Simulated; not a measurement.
## O_i (4-fold void) (−2) in a 72-atom cell of SnO2 (P4_2/mnm)

Wanted: the geometry of O_i (4-fold void) at charge −2 in SnO2 (P4_2/mnm), and the states that it brings. We take a cell of 72 host atoms with 1 O put in.

Program: an electronic-structure code. Level of theory: plane-wave PAW DFT, PBEsol; relaxation and single points of a defect supercell at fixed charge in a uniform background. Results are calculated unless marked as measured.

## 1. The structure

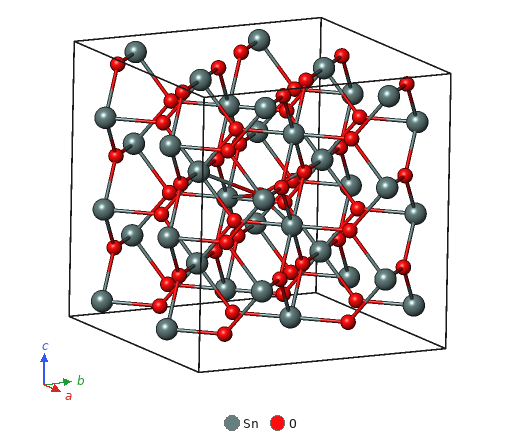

The cell as given, slightly off an axis (tin teal, oxygen red). Some periodic images of atoms are drawn too.

The cell holds 73 atoms: 24 Sn and 49 O. Cell: a = 9.537 Å, b = 9.538 Å, c = 9.634 Å, α = 90.0°, β = 90.0°, γ = 90.0°. It derives from SnO2 (space group P4_2/mnm). Nearest the centre at fractional (0.250, 0.000, 0.727): O73 at 0.00 Å, O15 at 1.82 Å, O36 at 1.82 Å, O35 at 2.01 Å, O16 at 2.01 Å, Sn14 at 2.45 Å, Sn50 at 2.45 Å, Sn31 at 2.60 Å. The cell carries charge −2.

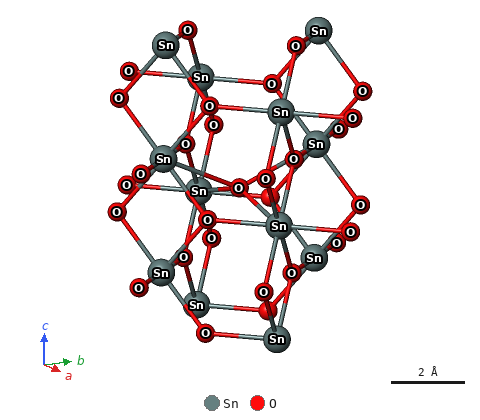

The atoms within 5 Å of the centre.

Structure file:

```xyz
73
Lattice="9.5366 0.0000 0.0000 0.0000 9.5379 0.0000 0.0000 0.0000 9.6341" Properties=species:S:1:pos:R:3 pbc="T T T"
Sn    2.3841    2.3845    1.6057
Sn    0.0000    0.0000    0.0000
O     1.4603    1.4609    0.0000
O     3.8444    0.9235    1.6057
O     0.9239    3.8454    1.6057
O     3.3080    3.3080    0.0000
Sn    2.3841    2.3845    4.8171
Sn    0.0000    0.0000    3.2114
O     1.4603    1.4609    3.2114
O     3.8444    0.9235    4.8171
O     0.9239    3.8454    4.8171
O     3.3080    3.3080    3.2114
Sn    2.3841    2.3845    8.0284
Sn    0.0000    0.0000    6.4228
O     1.4603    1.4609    6.4228
O     3.8444    0.9235    8.0284
O     0.9239    3.8454    8.0284
O     3.3080    3.3080    6.4228
Sn    2.3841    7.1534    1.6057
Sn    0.0000    4.7689    0.0000
O     1.4603    6.2299    0.0000
O     3.8444    5.6925    1.6057
O     0.9239    8.6143    1.6057
O     3.3080    8.0770    0.0000
Sn    2.3841    7.1534    4.8171
Sn    0.0000    4.7689    3.2114
O     1.4603    6.2299    3.2114
O     3.8444    5.6925    4.8171
O     0.9239    8.6143    4.8171
O     3.3080    8.0770    3.2114
Sn    2.3841    7.1534    8.0284
Sn    0.0000    4.7689    6.4228
O     1.4603    6.2299    6.4228
O     3.8444    5.6925    8.0284
O     0.9239    8.6143    8.0284
O     3.3080    8.0770    6.4228
Sn    7.1524    2.3845    1.6057
Sn    4.7683    0.0000    0.0000
O     6.2286    1.4609    0.0000
O     8.6127    0.9235    1.6057
O     5.6921    3.8454    1.6057
O     8.0763    3.3080    0.0000
Sn    7.1524    2.3845    4.8171
Sn    4.7683    0.0000    3.2114
O     6.2286    1.4609    3.2114
O     8.6127    0.9235    4.8171
O     5.6921    3.8454    4.8171
O     8.0763    3.3080    3.2114
Sn    7.1524    2.3845    8.0284
Sn    4.7683    0.0000    6.4228
O     6.2286    1.4609    6.4228
O     8.6127    0.9235    8.0284
O     5.6921    3.8454    8.0284
O     8.0763    3.3080    6.4228
Sn    7.1524    7.1534    1.6057
Sn    4.7683    4.7689    0.0000
O     6.2286    6.2299    0.0000
O     8.6127    5.6925    1.6057
O     5.6921    8.6143    1.6057
O     8.0763    8.0770    0.0000
Sn    7.1524    7.1534    4.8171
Sn    4.7683    4.7689    3.2114
O     6.2286    6.2299    3.2114
O     8.6127    5.6925    4.8171
O     5.6921    8.6143    4.8171
O     8.0763    8.0770    3.2114
Sn    7.1524    7.1534    8.0284
Sn    4.7683    4.7689    6.4228
O     6.2286    6.2299    6.4228
O     8.6127    5.6925    8.0284
O     5.6921    8.6143    8.0284
O     8.0763    8.0770    6.4228
O     2.3841    0.0000    7.0045
```

Screening for the image-charge correction: ε∞ = (4.60, 4.60, 4.91), ε0 = (13.48, 13.48, 10.41), from a response run on this crystal (DFPT, PBEsol) at that run's own cell.

The cell's shortest repeat is 9.5 Å.

## 2. Relaxation, PBEsol

Random displacements of about 0.05 Å break the site symmetry at the start, so that the relaxation can reach a distorted minimum if there is one. Forces are taken at one point at (¼, ¼, ¼). The cell holds 2 electrons more than the neutral one, with a uniform background that keeps it neutral on the whole.

File qm2.relax/input.yaml:

```yaml
crystal:
  lattice:
    - [4.76829321, 0.0, 0.0]
    - [0.0, 4.76893569, 0.0]
    - [0.0, 0.0, 3.21137958]
  atoms:
    - { symbol: Sn, position: [0.5, 0.5, 0.5] }
    - { symbol: Sn, position: [0.0, 0.0, 0.0] }
    - { symbol: O, position: [0.3062512, 0.30634092, 0.0] }
    - { symbol: O, position: [0.8062512, 0.19365908, 0.5] }
    - { symbol: O, position: [0.1937488, 0.80634092, 0.5] }
    - { symbol: O, position: [0.6937488, 0.69365908, 0.0] }
  supercell: [2, 2, 3]
  defects: [{ interstitial: { symbol: O, position: [0.25, 0.0, 0.727055] } }]
total_charge: -2
basis:
  ecutwfc: 420
  xc_grid: 2
hamiltonian:
  xc: pbesol
  pseudopotentials: { kind: paw, paw: { folder: soft_1 }, xc_functional: pbe }
kpoints:
  mp_grid: { grid: [1, 1, 1], shift: [0.25, 0.25, 0.25] }
scf:
  occupations: { method: fixed }
  max_iter: 60
output:
  forces: true
  charged_corrections: { epsilon: [4.6, 4.6, 4.91], static_epsilon: [13.48, 13.48, 10.41] }
relax:
  f_tol: 0.02
  max_steps: 80
  random_displacement: { amplitude: 0.05, seed: 637 }
checkpoint:
  write: "../qm2.relax.run"
  compress: false
  write_wavefunctions: true
  write_every: 100000
```

On the command line:

```sh
> dft run input.yaml --threads 4 --pin off --max-ram 15073MiB --backend cpu --events-out ev --progress --plain --runs-dir out
```

Numbers of over 12 decimals in the logs are rounded to 6 here.

The program printed:

```text
[... repeated set-up lines and file paths are left out, and long positions are rounded to six places ...]
Engine: dft, aarch64-unknown-linux-gnu
Pseudopotentials: kind: paw
Pseudopotential: Sn, paw, valence charge 14, recommended cutoff 420 eV (normal), soft_1/Sn.paw
Pseudopotential: O, paw, valence charge 6, recommended cutoff 420 eV (normal), soft_1/O.paw
Functional definition: PBEsol
  exchange = pbesol_x
  correlation = pbesol_c
Crystal: 73 atoms, lattice volume = 876.309 Å³
Basis set: ecut = 420 eV, 17113 PW (Γ), exchange–correlation on 128×128×144 points (8 copies of the dense FFT grid, shifted against one another)
Bands: 389, of which v1, the nominal top of the filled ones, is band 316 counted from 1 (315 counted from 0)
Symmetry: 1 space group operations
k-points: 1
Non-local potential: Sn, projectors of the file, l = 0: 2, l = 1: 2, l = 2: 2, l = 3: 1
Non-local potential: O, projectors of the file, l = 0: 2, l = 1: 2, l = 2: 1
PAW form: soft (Blöchl's): semilocal exchange-correlation on the pseudo side does not see the compensation charge
PAW frozen core: Sn, regenerated for the run's functional, and the local potential with it (the file was generated under x = pbe(κ = 0.804, μ = 0.219515), c = pbe(β = 0.066725))
PAW frozen core: O, regenerated for the run's functional, and the local potential with it (the file was generated under x = pbe(κ = 0.804, μ = 0.219515), c = pbe(β = 0.066725))
PAW one-centre angular grid: Sn, 590 points (default); XC on 64 Gauss nodes
PAW one-centre angular grid: O, 110 points (default); XC on 64 Gauss nodes
Initial density: superposition of atomic densities (chi_scale 0.1, normalization cell, long waves kept (reshape's long-wave potential 0.28 eV rms))
Initial wavefunctions: pseudopotential atomic-orbital guess
Functional: x = pbesol(κ = 0.804, μ = 0.123457), c = pbesol(β = 0.046)
SCF iter   1: F=—  HF=-170254.041081 eV  |F-HF|=—  |Δ(HF+E_count)|=         —  Δρ=8.03e-2  dr2=7.66e1  ethr=3.10e-3  ⟨swp⟩=4.0  Hψ=1256  notcnv=0  defer=70
preconditioner: auto → Resta (q_TF=auto, 2.584 Å⁻¹)  ε∞=3.6  [insulator: Δε(μ)=0.119 eV  Ē_g=19.704 eV  n_scr=250 (ndim 8)  ℏωp=31.5 eV  f_vac=0.000  ε∞_Penn≈3.6]
SCF iter   2: F=—  HF=-170259.332436 eV  |F-HF|=—  |Δ(HF+E_count)|=    5.29e0  Δρ=8.47e-2  dr2=7.20e1  ethr=3.10e-3  ⟨swp⟩=3.0  Hψ=892  notcnv=0  defer=69
SCF iter   3: F=—  HF=-170248.048446 eV  |F-HF|=—  |Δ(HF+E_count)|=    1.13e1  Δρ=3.38e-2  dr2=5.48e0  ethr=3.10e-3  ⟨swp⟩=4.0  Hψ=629  notcnv=0  defer=71
SCF iter   4: F=—  HF=-170247.416611 eV  |F-HF|=—  |Δ(HF+E_count)|=   6.32e-1  Δρ=1.90e-2  dr2=2.15e0  ethr=8.66e-4  ⟨swp⟩=3.0  Hψ=623  notcnv=0  defer=70
SCF iter   5: F=—  HF=-170247.154526 eV  |F-HF|=—  |Δ(HF+E_count)|=   2.62e-1  Δρ=5.79e-3  dr2=3.00e-1  ethr=3.40e-4  ⟨swp⟩=3.0  Hψ=623  notcnv=0  defer=70
SCF iter   6: F=—  HF=-170247.125514 eV  |F-HF|=—  |Δ(HF+E_count)|=   2.90e-2  Δρ=2.25e-3  dr2=5.16e-2  ethr=4.75e-5  ⟨swp⟩=3.0  Hψ=519  notcnv=0  defer=71
SCF iter   7: F=—  HF=-170247.127147 eV  |F-HF|=—  |Δ(HF+E_count)|=   1.63e-3  Δρ=1.04e-3  dr2=8.46e-3  ethr=8.17e-6  ⟨swp⟩=3.0  Hψ=520  notcnv=0  defer=71
SCF iter   8: F=—  HF=-170247.127568 eV  |F-HF|=—  |Δ(HF+E_count)|=   4.20e-4  Δρ=5.42e-4  dr2=2.26e-3  ethr=1.34e-6  ⟨swp⟩=2.0  Hψ=620  notcnv=0  defer=71
SCF iter   9: F=—  HF=-170247.127450 eV  |F-HF|=—  |Δ(HF+E_count)|=   1.18e-4  Δρ=2.68e-4  dr2=5.63e-4  ethr=3.57e-7  ⟨swp⟩=2.0  Hψ=637  notcnv=0  defer=71
SCF iter  10: F=—  HF=-170247.127404 eV  |F-HF|=—  |Δ(HF+E_count)|=   4.61e-5  Δρ=6.52e-5  dr2=3.46e-5  ethr=8.91e-8  ⟨swp⟩=2.0  Hψ=516  notcnv=0  defer=71
SCF iter  11: F=-170247.127410 eV  HF=-170247.127409 eV  |F-HF|=1.41e-6  |Δ(HF+E_count)|=   4.96e-6  Δρ=2.39e-5  dr2=4.41e-6  ethr=1.58e-9  ⟨swp⟩=4.0  Hψ=1196  notcnv=0
SCF 1 converged in 11 iterations: F = -170247.127410 eV  dr2 = 4.41e-6
  greatest PAW one-centre occupation: 0.997 electrons in one spin orbital (limit 2), on the Sn atom at site 6 (counted from 0), in its partial waves of l = 2
relax step   1: F+E_penalty+E_count = -170247.12741009 eV  Δ(F+E_penalty+E_count) = +0.000e0 eV  max|allowed force component| = 6.251e0 eV/Å  Δτ_max = 0.0000 Å  (11 SCF iters, dr2 threshold 1.00e-5 eV, accepted)
[... the SCF cycles and remarks between the steps are left out from here to the last step ...]
relax step   2: F+E_penalty+E_count = -170250.03614126 eV  Δ(F+E_penalty+E_count) = -2.909e0 eV  max|allowed force component| = 3.061e0 eV/Å  Δτ_max = 0.1949 Å  (7 SCF iters, dr2 threshold 1.00e-4 eV, accepted)
relax step   3: F+E_penalty+E_count = -170251.15842421 eV  Δ(F+E_penalty+E_count) = -1.122e0 eV  max|allowed force component| = 6.438e-1 eV/Å  Δτ_max = 0.1949 Å  (7 SCF iters, dr2 threshold 1.00e-4 eV, accepted)
relax step   4: F+E_penalty+E_count = -170251.45203617 eV  Δ(F+E_penalty+E_count) = -2.936e-1 eV  max|allowed force component| = 1.735e-1 eV/Å  Δτ_max = 0.2000 Å  (8 SCF iters, dr2 threshold 2.59e-5 eV, accepted)
relax step   5: F+E_penalty+E_count = -170251.45974093 eV  Δ(F+E_penalty+E_count) = -7.705e-3 eV  max|allowed force component| = 1.698e-1 eV/Å  Δτ_max = 0.0177 Å  (6 SCF iters, dr2 threshold 1.88e-6 eV, accepted)
relax step   6: F+E_penalty+E_count = -170251.46881845 eV  Δ(F+E_penalty+E_count) = -9.078e-3 eV  max|allowed force component| = 1.772e-1 eV/Å  Δτ_max = 0.0300 Å  (7 SCF iters, dr2 threshold 2.09e-6 eV, accepted)
relax step   7: F+E_penalty+E_count = -170251.50590372 eV  Δ(F+E_penalty+E_count) = -3.709e-2 eV  max|allowed force component| = 5.517e-1 eV/Å  Δτ_max = 0.1572 Å  (6 SCF iters, dr2 threshold 3.01e-5 eV, accepted)
relax step   8: F+E_penalty+E_count = -170251.61521854 eV  Δ(F+E_penalty+E_count) = -1.093e-1 eV  max|allowed force component| = 9.037e-1 eV/Å  Δτ_max = 0.1949 Å  (6 SCF iters, dr2 threshold 1.00e-4 eV, accepted)
relax step   9: F+E_penalty+E_count = -170251.69120450 eV  Δ(F+E_penalty+E_count) = -7.599e-2 eV  max|allowed force component| = 1.293e0 eV/Å  Δτ_max = 0.1966 Å  (6 SCF iters, dr2 threshold 1.00e-4 eV, accepted)
relax step  10: F+E_penalty+E_count = -170251.62811594 eV  Δ(F+E_penalty+E_count) = +6.309e-2 eV  max|allowed force component| = 2.076e0 eV/Å  Δτ_max = 0.1926 Å  (7 SCF iters, dr2 threshold 1.00e-4 eV, rejected (line search))
relax step  11: F+E_penalty+E_count = -170251.83669591 eV  Δ(F+E_penalty+E_count) = -1.455e-1 eV  max|allowed force component| = 3.847e-1 eV/Å  Δτ_max = 0.0963 Å  (10 SCF iters, accepted)
relax step  12: F+E_penalty+E_count = -170251.87442335 eV  Δ(F+E_penalty+E_count) = -3.773e-2 eV  max|allowed force component| = 1.193e-1 eV/Å  Δτ_max = 0.0570 Å  (6 SCF iters, dr2 threshold 1.31e-5 eV, accepted)
relax step  13: F+E_penalty+E_count = -170251.88164169 eV  Δ(F+E_penalty+E_count) = -7.218e-3 eV  max|allowed force component| = 1.510e-1 eV/Å  Δτ_max = 0.1500 Å  (8 SCF iters, dr2 threshold 1.26e-6 eV, accepted)
relax step  14: F+E_penalty+E_count = -170251.91219683 eV  Δ(F+E_penalty+E_count) = -3.056e-2 eV  max|allowed force component| = 6.402e-1 eV/Å  Δτ_max = 0.1916 Å  (8 SCF iters, dr2 threshold 2.19e-6 eV, accepted)
relax step  15: F+E_penalty+E_count = -170251.90299696 eV  Δ(F+E_penalty+E_count) = +9.200e-3 eV  max|allowed force component| = 1.273e0 eV/Å  Δτ_max = 0.1788 Å  (6 SCF iters, dr2 threshold 1.00e-4 eV, rejected (line search))
relax step  16: F+E_penalty+E_count = -170251.99582456 eV  Δ(F+E_penalty+E_count) = -8.363e-2 eV  max|allowed force component| = 6.206e-1 eV/Å  Δτ_max = 0.0894 Å  (9 SCF iters, accepted)
relax step  17: F+E_penalty+E_count = -170252.06262998 eV  Δ(F+E_penalty+E_count) = -6.681e-2 eV  max|allowed force component| = 6.815e-1 eV/Å  Δτ_max = 0.0972 Å  (6 SCF iters, dr2 threshold 1.00e-4 eV, accepted)
relax step  18: F+E_penalty+E_count = -170252.16380607 eV  Δ(F+E_penalty+E_count) = -1.012e-1 eV  max|allowed force component| = 5.723e-1 eV/Å  Δτ_max = 0.1500 Å  (6 SCF iters, dr2 threshold 1.00e-4 eV, accepted)
relax step  19: F+E_penalty+E_count = -170252.17107881 eV  Δ(F+E_penalty+E_count) = -7.273e-3 eV  max|allowed force component| = 4.486e-1 eV/Å  Δτ_max = 0.0090 Å  (4 SCF iters, dr2 threshold 1.00e-4 eV, accepted)
relax step  20: F+E_penalty+E_count = -170252.20523319 eV  Δ(F+E_penalty+E_count) = -3.415e-2 eV  max|allowed force component| = 2.012e-1 eV/Å  Δτ_max = 0.0973 Å  (6 SCF iters, dr2 threshold 1.00e-4 eV, accepted)
relax step  21: F+E_penalty+E_count = -170252.21201435 eV  Δ(F+E_penalty+E_count) = -6.781e-3 eV  max|allowed force component| = 3.462e-2 eV/Å  Δτ_max = 0.0268 Å  (6 SCF iters, dr2 threshold 8.14e-6 eV, accepted)
SCF iter   1: F=—  HF=-170252.211030 eV  |F-HF|=—  |Δ(HF+E_count)|=         —  Δρ=5.28e-4  dr2=6.41e-4  ethr=2.13e-6  ⟨swp⟩=4.0  Hψ=870  notcnv=0  defer=71
SCF iter   2: F=—  HF=-170252.210948 eV  |F-HF|=—  |Δ(HF+E_count)|=   8.21e-5  Δρ=2.64e-4  dr2=1.75e-4  ethr=1.01e-7  ⟨swp⟩=2.0  Hψ=737  notcnv=0  defer=69
SCF iter   3: F=—  HF=-170252.210945 eV  |F-HF|=—  |Δ(HF+E_count)|=   3.44e-6  Δρ=1.28e-4  dr2=1.07e-4  ethr=2.77e-8  ⟨swp⟩=3.0  Hψ=637  notcnv=0  defer=69
SCF iter   4: F=—  HF=-170252.210946 eV  |F-HF|=—  |Δ(HF+E_count)|=   1.48e-6  Δρ=2.04e-5  dr2=3.27e-6  ethr=1.70e-8  ⟨swp⟩=2.0  Hψ=636  notcnv=0  defer=69
SCF iter   5: F=—  HF=-170252.212232 eV  |F-HF|=—  |Δ(HF+E_count)|=   1.29e-3  Δρ=1.06e-5  dr2=7.97e-7  ethr=5.18e-10  ⟨swp⟩=2.0  Hψ=636  notcnv=0  defer=69
SCF iter   6: F=-170252.212232 eV  HF=-170252.212231 eV  |F-HF|=2.31e-8  |Δ(HF+E_count)|=   9.66e-8  Δρ=3.40e-6  dr2=6.34e-8  ethr=1.58e-11  ⟨swp⟩=3.0  Hψ=1492  notcnv=0
SCF 22 converged in 6 iterations: F = -170252.212232 eV  dr2 = 6.34e-8
relax step  22: F+E_penalty+E_count = -170252.21223152 eV  Δ(F+E_penalty+E_count) = -2.172e-4 eV  max|allowed force component| = 1.152e-2 eV/Å  Δτ_max = 0.0053 Å  (6 SCF iters, accepted)
NSCF: frozen V_eff on 1 k-points
the band table was solved once a step of the walk had ended and its energy, with any forces and stress, was formed, with the checks that follow a solve (1631 applications of the Hamiltonian). They found nothing against the state; [...]
SCF converged after 6 iterations
Free energy (F): -170252.212232 eV
Harris-Foulkes:  -170252.212231 eV  (|F-HF|=2.31e-8)
Internal energy: -170252.212232 eV  (E = F + TS)
E sigma→0 (E₀):  -170252.212232 eV
Fermi energy:    11.314291 eV
--- Per-component energies (eV) ---
  E_band       = -1500.572557
  E_kinetic    = 12401.753621
  E_local      = -38431.597063  (includes V_loc(G=0)·N_el)
  E_nonlocal   = 6133.472163
  E_hartree    = 17410.016999
  E_xc         = -6464.372868
  E_vxc        = -6394.275319  (∫ρ·V_xc dr)
  E_paw        = -110903.390467  (= ΣΔE_a)
  E_vpaw       = -10030.006821  (= ΣTr[D̂ρ^β])
  E_aug_tail   = 0.047320  (compensation charges beyond the density's cutoff)
  E_ewald      = -50406.707194
  E_core_change = 8.565257  (= ΣΔE_core)
  E_smearing   = -0.000000  (= −TS)
  E_closure    = 0.000000  (closes the sum)
  E_deformation_potential = -35.264082  (in the stress; not in F)
  Σ components = -170252.212232   (vs F -170252.212232, Δ=0.00e0)
--- Forces (eV/Å), atoms counted from 1 ---
  atom   1  Sn     0.00257382     0.00221873    -0.00261221
  atom   2  Sn     0.00200698    -0.00189215    -0.00309542
  [... 10 atoms left out ...]
  atom  13  Sn     0.00070057    -0.00128527    -0.00185013
  atom  14  Sn     0.00472844    -0.00206009     0.00124222
  atom  15  O      0.00016146    -0.00428904    -0.00378250
  atom  16  O      0.00051820     0.00389805     0.00273411
  [... 12 atoms left out ...]
  atom  29  O     -0.00542661     0.00146764    -0.00539656
  [... 1 atom left out ...]
  atom  31  Sn     0.00672772     0.00234210    -0.00110682
  [... 3 atoms left out ...]
  atom  35  O     -0.00106313     0.00086215    -0.00524023
  atom  36  O     -0.00439240     0.00777563    -0.00764262
  [... 13 atoms left out ...]
  atom  50  Sn    -0.00869274    -0.00571435    -0.00123790
  [... 22 atoms left out ...]
  atom  73  O      0.00588911    -0.00267413     0.00731173
  max |Σ_I F_I| component: 3.12e-5 eV/Å
--- Charged-cell corrections in eV (Makov–Payne, q = -2.000 e, ε = [13.480, 13.480, 10.410]) ---
  F (periodic)     = -170252.212232  (uncorrected; the corrections below are reported, never added to it)
  E_corr1          = +0.685827  (monopole, q²α_M/2ε̄L, of the cell on which ε is isotropic)
  F Makov-Payne    = -170251.526404  (F + E_corr1; no measured alignment; for a localised charge, not one spread in a band: unchecked)
  no potential alignment in this run, which stands beside a crystal: run the host's input off dft write-host-input, and read the two finished runs by dft place-levels (neither reads a slab, a wire or a sheet, whose cell leaves a vacuum)
--- Band table (eV) ---
  k-point 0: bands = ["-12.6409", "-11.6875", "-11.6463", "-11.6333", [... 381 left out ...] "19.9584", "20.0430", "20.0702", "20.1436"]
--- Relaxed structure (22 steps of the walk, 20 accepted, 0 SCFs on fresh bases) ---
  F+E_penalty+E_count = -170252.21223152 eV   max|allowed force component| = 1.152e-2 eV/Å
  atoms:
    - { symbol: Sn, position: [0.248095, 0.249555, 0.167422] }
    - { symbol: Sn, position: [0.000513, -0.000166, -0.000681] }
    [... 10 atoms left out ...]
    - { symbol: Sn, position: [0.249369, 0.251647, 0.833655] }
    - { symbol: Sn, position: [0.001223, 0.000376, 0.664926] }
    - { symbol: O, position: [0.151234, 0.155871, 0.665067] }
    - { symbol: O, position: [0.401584, 0.096872, 0.832196] }
    [... 12 atoms left out ...]
    - { symbol: O, position: [0.082768, 0.897239, 0.493601] }
    [... 1 atom left out ...]
    - { symbol: Sn, position: [0.242859, 0.741342, 0.842629] }
    [... 3 atoms left out ...]
    - { symbol: O, position: [0.098250, 0.901551, 0.832689] }
    - { symbol: O, position: [0.398350, 0.811779, 0.712916] }
    [... 13 atoms left out ...]
    - { symbol: Sn, position: [0.506845, 0.009479, 0.667412] }
    [... 22 atoms left out ...]
    - { symbol: O, position: [0.307803, -0.099399, 0.622232] }
```

It took 5.9 min on 4 threads of Arm Neoverse V2, shared host; peak memory 2.1 GiB; 23 min of CPU time.

[end of part 1 of 2]

[Logs are printed without paths, hosts, clocks, repeated set-up lines and the standing remarks that a program may print on its own settings, such as how far it seeks lower states.]

[Hosts, paths, dates, database ids (printed as entryN), source tags and the programs' standing remarks are cut or masked in the printed files.]

[A defect's name tells the site on which it was built; relaxed atoms can leave that site.]

[For some hosts the program warned that the k-mesh of the response run may be too coarse for force constants and the static dielectric constant; such warnings are not shown here.]
